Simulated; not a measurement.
# GaAs− (quartet): PBE, r2SCAN, PBE0, B3LYP, wB97M-V, B2PLYP over vertical spin and charge gaps, aug-cc-pVDZ

Aim: run GaAs− (quartet) with these functionals over vertical spin and charge gaps, and hold them against the top wave-function level at the same points.

Method: aug-cc-pVDZ, all electrons in the functionals, frozen cores in the correlation of double hybrids and RPA; program: unnamed code, Gaussian basis.

The runs, in order: PBE, r2SCAN, PBE0, B3LYP, wB97M-V, B2PLYP, at charge -1, quartet; charge -1, doublet; charge -1, sextet; charge 0, triplet; charge 0, quintet.

30 further runs of the same task are left out: 4 for a known fault of the program, 13 that didn't finish, 13 set aside as unsound or not needed.

## 1. The geometry

The geometry is a PBE0/def2-TZVPD stationary point (not a proven minimum). No spin-orbit coupling is included. The filled d shell of Ga, As may be among the frozen orbitals whatever the setting's name suggests; the logs give the count.

2 atoms, charge -1, spin multiplicity 4.

Atoms are counted from 1 here; the program's logs count them from 0.

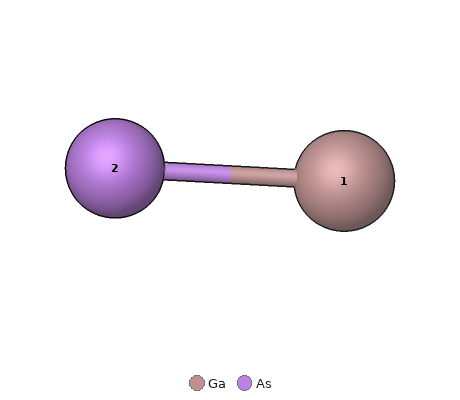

The structure; gallium pink, arsenic purple; atoms are numbered from 1 in the order of the file.

Coordinates:

```
Ga    0.0000    0.0000    0.0000
As    0.0000    0.0000    2.4641
```

No dispersion term is added; wB97M-V holds VV10 nonlocal correlation. B3LYP takes the VWN-RPA correlation.

The geometry shown and the zero of energy belong to the point charge -1, quartet. The yardstick, UCCSD(T), and other wave-function levels (R restricted, U unrestricted, valence and pair active spaces) come from earlier runs.

## 2. PBE, charge -1, quartet

Input file in.yaml:

```yaml
crystal:
  periodic: [false, false, false]
  atoms:
    - {symbol: Ga, position_ang: [0.000000, 0.000000, 0.000000]}
    - {symbol: As, position_ang: [0.000000, 0.000000, 2.464100]}
basis:
  gaussian: {orbitals: aug-cc-pVDZ}
total_charge: -1
magnetization: {spin_polarized: true, initial_magnetization: 3}
hamiltonian: {xc: {name: PBE}}
output: {orbitals: {seedname: orbitals}}
```

On the command line:

```bash
$ dft run in.yaml --threads 1 --pin off --events-out ev --progress --plain --max-ram 2393MiB
```

The log of the run, cut to the lines that bear on the results:

```text
Functional definition: PBE
  name "PBE"
  cite "Perdew, Burke & Ernzerhof, Phys. Rev. Lett. 77, 3865 (1996) doi:10.1103/PhysRevLett.77.3865"
  parent pbe
[...]
858 factors; their error is unknown
[...]
mean field -113199.88445895 eV, -4160.0190242288 hartree, gradient 4.2e-6 eV, S^2 3.755242; 9 other end points of the search recorded, 0 dependent functions left out
reference -113199.88449931 eV, -4160.0190257120 hartree; 34, 31 occupied and 38, 41 virtual orbitals, 858 factors
Total energy: -113199.88449931 eV, -4160.0190257120 hartree
```

Wall time 31 s (1 thread of Arm Neoverse V1, shared host).

From the report: ⟨S²⟩ of the determinant 3.755 (pure quartet: 3.75).

## 3. PBE, charge -1, doublet

in.yaml, as its differences from that of step 2:

```diff
@@ -8,3 +8,3 @@
 total_charge: -1
-magnetization: {spin_polarized: true, initial_magnetization: 3}
+magnetization: {spin_polarized: true, initial_magnetization: 1}
 hamiltonian: {xc: {name: PBE}}
```

The command is unchanged.

The log of the run, cut to the lines that bear on the results:

```text
Functional definition: PBE
  name "PBE"
  cite "Perdew, Burke & Ernzerhof, Phys. Rev. Lett. 77, 3865 (1996) doi:10.1103/PhysRevLett.77.3865"
  parent pbe
[...]
858 factors; their error is unknown
[...]
mean field -113201.44177552 eV, -4160.0762545574 hartree, gradient 7.7e-6 eV, S^2 0.756787; 14 other end points of the search recorded, 0 dependent functions left out
reference -113201.44181189 eV, -4160.0762558938 hartree; 33, 32 occupied and 39, 40 virtual orbitals, 858 factors
Total energy: -113201.44181189 eV, -4160.0762558938 hartree
```

It took 21 s on 1 thread of Arm Neoverse V1, shared host.

From the report: ⟨S²⟩ of the determinant 0.757 (pure doublet: 0.75).

From charge -1, quartet: -150.3 kJ/mol.

## 4. PBE, charge -1, sextet

in.yaml, as its differences from that of step 3:

```diff
@@ -8,3 +8,3 @@
 total_charge: -1
-magnetization: {spin_polarized: true, initial_magnetization: 1}
+magnetization: {spin_polarized: true, initial_magnetization: 5}
 hamiltonian: {xc: {name: PBE}}
```

Same command.

The log of the run, cut to the lines that bear on the results:

```text
Functional definition: PBE
  name "PBE"
  cite "Perdew, Burke & Ernzerhof, Phys. Rev. Lett. 77, 3865 (1996) doi:10.1103/PhysRevLett.77.3865"
  parent pbe
[...]
858 factors; their error is unknown
[...]
mean field -113197.98517653 eV, -4159.9492268872 hartree, gradient 2.9e-6 eV, S^2 8.752787; 9 other end points of the search recorded, 0 dependent functions left out
reference -113197.98521801 eV, -4159.9492284117 hartree; 35, 30 occupied and 37, 42 virtual orbitals, 858 factors
Total energy: -113197.98521801 eV, -4159.9492284117 hartree
```

It took 15 s on 1 thread of Arm Neoverse V1, shared host.

From the report: ⟨S²⟩ of the determinant 8.753 (pure sextet: 8.75).

From charge -1, quartet: +183.3 kJ/mol.

## 5. PBE, charge 0, triplet

in.yaml, as its differences from that of step 4:

```diff
@@ -7,4 +7,3 @@
   gaussian: {orbitals: aug-cc-pVDZ}
-total_charge: -1
-magnetization: {spin_polarized: true, initial_magnetization: 5}
+magnetization: {spin_polarized: true, initial_magnetization: 2}
 hamiltonian: {xc: {name: PBE}}
```

Same command.

The log of the run, cut to the lines that bear on the results:

```text
Functional definition: PBE
  name "PBE"
  cite "Perdew, Burke & Ernzerhof, Phys. Rev. Lett. 77, 3865 (1996) doi:10.1103/PhysRevLett.77.3865"
  parent pbe
[...]
858 factors; their error is unknown
[...]
mean field -113199.53021684 eV, -4160.0060060715 hartree, gradient 2.4e-6 eV, S^2 2.005911; 13 other end points of the search recorded, 0 dependent functions left out
reference -113199.53026242 eV, -4160.0060077465 hartree; 33, 31 occupied and 39, 41 virtual orbitals, 858 factors
Total energy: -113199.53026242 eV, -4160.0060077465 hartree
```

It took 35 s on 1 thread of Arm Neoverse V1, shared host.

From the report: ⟨S²⟩ of the determinant 2.006 (pure triplet: 2.00).

From charge -1, quartet: +34.2 kJ/mol.

## 6. PBE, charge 0, quintet

in.yaml, as its differences from that of step 5:

```diff
@@ -7,3 +7,3 @@
   gaussian: {orbitals: aug-cc-pVDZ}
-magnetization: {spin_polarized: true, initial_magnetization: 2}
+magnetization: {spin_polarized: true, initial_magnetization: 4}
 hamiltonian: {xc: {name: PBE}}
```

Launched as before.

The log of the run, cut to the lines that bear on the results:

```text
Functional definition: PBE
  name "PBE"
  cite "Perdew, Burke & Ernzerhof, Phys. Rev. Lett. 77, 3865 (1996) doi:10.1103/PhysRevLett.77.3865"
  parent pbe
[...]
858 factors; their error is unknown
[...]
mean field -113197.56498715 eV, -4159.9337852123 hartree, gradient 2.5e-5 eV, S^2 6.003398; 4 other end points of the search recorded, 0 dependent functions left out
reference -113197.56505943 eV, -4159.9337878685 hartree; 34, 30 occupied and 38, 42 virtual orbitals, 858 factors
Total energy: -113197.56505943 eV, -4159.9337878685 hartree
```

Run time: 9.5 s. Hardware: 1 thread of Arm Neoverse V1, shared host.

From the report: ⟨S²⟩ of the determinant 6.003 (pure quintet: 6.00).

From charge -1, quartet: +223.8 kJ/mol.

## 7. r2SCAN, charge -1, quartet

Input file in.yaml:

```yaml
crystal:
  periodic: [false, false, false]
  atoms:
    - {symbol: Ga, position_ang: [0.000000, 0.000000, 0.000000]}
    - {symbol: As, position_ang: [0.000000, 0.000000, 2.464100]}
basis:
  gaussian: {orbitals: aug-cc-pVDZ}
total_charge: -1
magnetization: {spin_polarized: true, initial_magnetization: 3}
hamiltonian: {xc: {name: r2SCAN}}
```

The command is unchanged.

The log of the run, cut to the lines that bear on the results:

```text
Functional definition: r2SCAN
  name "r2SCAN"
  cite "Furness, Kaplan, Ning, Perdew & Sun, J. Phys. Chem. Lett. 11, 8208 (2020) doi:10.1021/acs.jpclett.0c02405"
  cite "Furness, Kaplan, Ning, Perdew & Sun, J. Phys. Chem. Lett. 11, 9248 (2020) doi:10.1021/acs.jpclett.0c03077"
  parent r2scan
[...]
858 factors; their error is unknown
[...]
mean field -113216.20733670 eV, -4160.6188789221 hartree, gradient 6.6e-6 eV, S^2 3.767451; 15 other end points of the search recorded, 0 dependent functions left out
reference -113216.20742183 eV, -4160.6188820506 hartree; 34, 31 occupied and 38, 41 virtual orbitals, 858 factors
Total energy: -113216.20742183 eV, -4160.6188820506 hartree
```

Run time: 85 s. Hardware: 1 thread of Arm Neoverse V1, shared host.

From the report: ⟨S²⟩ of the determinant 3.767 (pure quartet: 3.75).

## 8. r2SCAN, charge -1, doublet

in.yaml, as its differences from that of step 7:

```diff
@@ -8,3 +8,3 @@
 total_charge: -1
-magnetization: {spin_polarized: true, initial_magnetization: 3}
+magnetization: {spin_polarized: true, initial_magnetization: 1}
 hamiltonian: {xc: {name: r2SCAN}}
```

The command is unchanged.

The log of the run, cut to the lines that bear on the results:

```text
Functional definition: r2SCAN
  name "r2SCAN"
  cite "Furness, Kaplan, Ning, Perdew & Sun, J. Phys. Chem. Lett. 11, 8208 (2020) doi:10.1021/acs.jpclett.0c02405"
  cite "Furness, Kaplan, Ning, Perdew & Sun, J. Phys. Chem. Lett. 11, 9248 (2020) doi:10.1021/acs.jpclett.0c03077"
  parent r2scan
[...]
858 factors; their error is unknown
[...]
mean field -113217.69340228 eV, -4160.6734908250 hartree, gradient 6.3e-6 eV, S^2 0.765220; 16 other end points of the search recorded, 0 dependent functions left out
reference -113217.69345795 eV, -4160.6734928707 hartree; 33, 32 occupied and 39, 40 virtual orbitals, 858 factors
Total energy: -113217.69345795 eV, -4160.6734928707 hartree
```

It took 57 s on 1 thread of Arm Neoverse V1, shared host.

From the report: ⟨S²⟩ of the determinant 0.765 (pure doublet: 0.75).

From charge -1, quartet: -143.4 kJ/mol.

## 9. r2SCAN, charge -1, sextet

in.yaml, as its differences from that of step 8:

```diff
@@ -8,3 +8,3 @@
 total_charge: -1
-magnetization: {spin_polarized: true, initial_magnetization: 1}
+magnetization: {spin_polarized: true, initial_magnetization: 5}
 hamiltonian: {xc: {name: r2SCAN}}
```

Same command.

The log of the run, cut to the lines that bear on the results:

```text
Functional definition: r2SCAN
  name "r2SCAN"
  cite "Furness, Kaplan, Ning, Perdew & Sun, J. Phys. Chem. Lett. 11, 8208 (2020) doi:10.1021/acs.jpclett.0c02405"
  cite "Furness, Kaplan, Ning, Perdew & Sun, J. Phys. Chem. Lett. 11, 9248 (2020) doi:10.1021/acs.jpclett.0c03077"
  parent r2scan
[...]
858 factors; their error is unknown
[...]
mean field -113214.45163346 eV, -4160.5543580180 hartree, gradient 2.6e-5 eV, S^2 8.758257; 4 other end points of the search recorded, 0 dependent functions left out
reference -113214.45171323 eV, -4160.5543609495 hartree; 35, 30 occupied and 37, 42 virtual orbitals, 858 factors
Total energy: -113214.45171323 eV, -4160.5543609495 hartree
```

It took 24 s on 1 thread of Arm Neoverse V1, shared host.

From the report: ⟨S²⟩ of the determinant 8.758 (pure sextet: 8.75).

From charge -1, quartet: +169.4 kJ/mol.

## 10. r2SCAN, charge 0, triplet

in.yaml, as its differences from that of step 9:

```diff
@@ -7,4 +7,4 @@
   gaussian: {orbitals: aug-cc-pVDZ}
-total_charge: -1
-magnetization: {spin_polarized: true, initial_magnetization: 5}
+magnetization: {spin_polarized: true, initial_magnetization: 2}
 hamiltonian: {xc: {name: r2SCAN}}
+output: {forces: true}
```

Launched as before.

The log of the run, cut to the lines that bear on the results:

```text
Functional definition: r2SCAN
  name "r2SCAN"
  cite "Furness, Kaplan, Ning, Perdew & Sun, J. Phys. Chem. Lett. 11, 8208 (2020) doi:10.1021/acs.jpclett.0c02405"
  cite "Furness, Kaplan, Ning, Perdew & Sun, J. Phys. Chem. Lett. 11, 9248 (2020) doi:10.1021/acs.jpclett.0c03077"
  parent r2scan
[...]
858 factors; their error is unknown
[...]
mean field -113215.80674750 eV, -4160.6041575407 hartree, gradient 3.2e-6 eV, S^2 2.007987; 6 other end points of the search recorded, 0 dependent functions left out
[...]
reference -113215.80677144 eV, -4160.6041584202 hartree; 33, 31 occupied and 39, 41 virtual orbitals, 858 factors
Total energy: -113215.80677144 eV, -4160.6041584202 hartree
Atom 0 at     0.000000     0.000000     0.000000 Å, force    -0.000000     0.000000    -0.715824 eV/Å
Atom 1 at     0.000000     0.000000     2.464100 Å, force    -0.000000     0.000000     0.715824 eV/Å
Dipole moment:     0.000000    -0.000000    -0.156385 e Å
```

Run time: 42 s. Hardware: 1 thread of Arm Neoverse V1, shared host.

From the report: ⟨S²⟩ of the determinant 2.008 (pure triplet: 2.00).

From charge -1, quartet: +38.7 kJ/mol.

## 11. r2SCAN, charge 0, quintet

in.yaml, as its differences from that of step 10:

```diff
@@ -7,4 +7,3 @@
   gaussian: {orbitals: aug-cc-pVDZ}
-magnetization: {spin_polarized: true, initial_magnetization: 2}
+magnetization: {spin_polarized: true, initial_magnetization: 4}
 hamiltonian: {xc: {name: r2SCAN}}
-output: {forces: true}
```

Same command.

The log of the run, cut to the lines that bear on the results:

```text
Functional definition: r2SCAN
  name "r2SCAN"
  cite "Furness, Kaplan, Ning, Perdew & Sun, J. Phys. Chem. Lett. 11, 8208 (2020) doi:10.1021/acs.jpclett.0c02405"
  cite "Furness, Kaplan, Ning, Perdew & Sun, J. Phys. Chem. Lett. 11, 9248 (2020) doi:10.1021/acs.jpclett.0c03077"
  parent r2scan
[...]
858 factors; their error is unknown
[...]
mean field -113213.94721265 eV, -4160.5358208952 hartree, gradient 7.0e-5 eV, S^2 6.009846; 1 other end points of the search recorded, 0 dependent functions left out
reference -113213.94725506 eV, -4160.5358224538 hartree; 34, 30 occupied and 38, 42 virtual orbitals, 858 factors
Total energy: -113213.94725506 eV, -4160.5358224538 hartree
```

Wall time 12 s (1 thread of Arm Neoverse V1, shared host).

From the report: ⟨S²⟩ of the determinant 6.010 (pure quintet: 6.00).

From charge -1, quartet: +218.1 kJ/mol.

## 12. PBE0, charge -1, quartet

Input file in.yaml:

```yaml
crystal:
  periodic: [false, false, false]
  atoms:
    - {symbol: Ga, position_ang: [0.000000, 0.000000, 0.000000]}
    - {symbol: As, position_ang: [0.000000, 0.000000, 2.464100]}
basis:
  gaussian: {orbitals: aug-cc-pVDZ}
total_charge: -1
magnetization: {spin_polarized: true, initial_magnetization: 3}
hamiltonian: {xc: {name: PBE0}}
output: {orbitals: {seedname: orbitals}}
```

Same command.

The log of the run, cut to the lines that bear on the results:

```text
Functional definition: PBE0
  name "PBE0"
  cite "Adamo & Barone, J. Chem. Phys. 110, 6158 (1999) doi:10.1063/1.478522"
  cite "Perdew, Burke & Ernzerhof, Phys. Rev. Lett. 77, 3865 (1996) doi:10.1103/PhysRevLett.77.3865"
  parent pbe
[...]
839 factors; integrals over basis functions are off by at most 5.7e-4 eV
[...]
mean field -113202.61170898 eV, -4160.1192488188 hartree, gradient 3.6e-6 eV, S^2 3.760239; 15 other end points of the search recorded, 0 dependent functions left out
reference -113202.61174107 eV, -4160.1192499983 hartree; 34, 31 occupied and 38, 41 virtual orbitals, 839 factors
Total energy: -113202.61174107 eV, -4160.1192499983 hartree
```

Run time: 29 s. Hardware: 1 thread of Arm Neoverse V1, shared host; peak memory 0.27 GiB.

From the report: ⟨S²⟩ of the determinant 3.760 (pure quartet: 3.75).

## 13. PBE0, charge -1, doublet

in.yaml, as its differences from that of step 12:

```diff
@@ -8,3 +8,3 @@
 total_charge: -1
-magnetization: {spin_polarized: true, initial_magnetization: 3}
+magnetization: {spin_polarized: true, initial_magnetization: 1}
 hamiltonian: {xc: {name: PBE0}}
```

The command is unchanged.

The log of the run, cut to the lines that bear on the results:

```text
Functional definition: PBE0
  name "PBE0"
  cite "Adamo & Barone, J. Chem. Phys. 110, 6158 (1999) doi:10.1063/1.478522"
  cite "Perdew, Burke & Ernzerhof, Phys. Rev. Lett. 77, 3865 (1996) doi:10.1103/PhysRevLett.77.3865"
  parent pbe
[...]
839 factors; integrals over basis functions are off by at most 5.7e-4 eV
[...]
mean field -113204.12571003 eV, -4160.1748873314 hartree, gradient 5.5e-6 eV, S^2 0.759769; 8 other end points of the search recorded, 0 dependent functions left out
reference -113204.12573816 eV, -4160.1748883650 hartree; 33, 32 occupied and 39, 40 virtual orbitals, 839 factors
Total energy: -113204.12573816 eV, -4160.1748883650 hartree
```

It took 17 s on 1 thread of Arm Neoverse V1, shared host; peak memory 0.26 GiB.

From the report: ⟨S²⟩ of the determinant 0.760 (pure doublet: 0.75).

From charge -1, quartet: -146.1 kJ/mol.

[end of part 1 of 3]
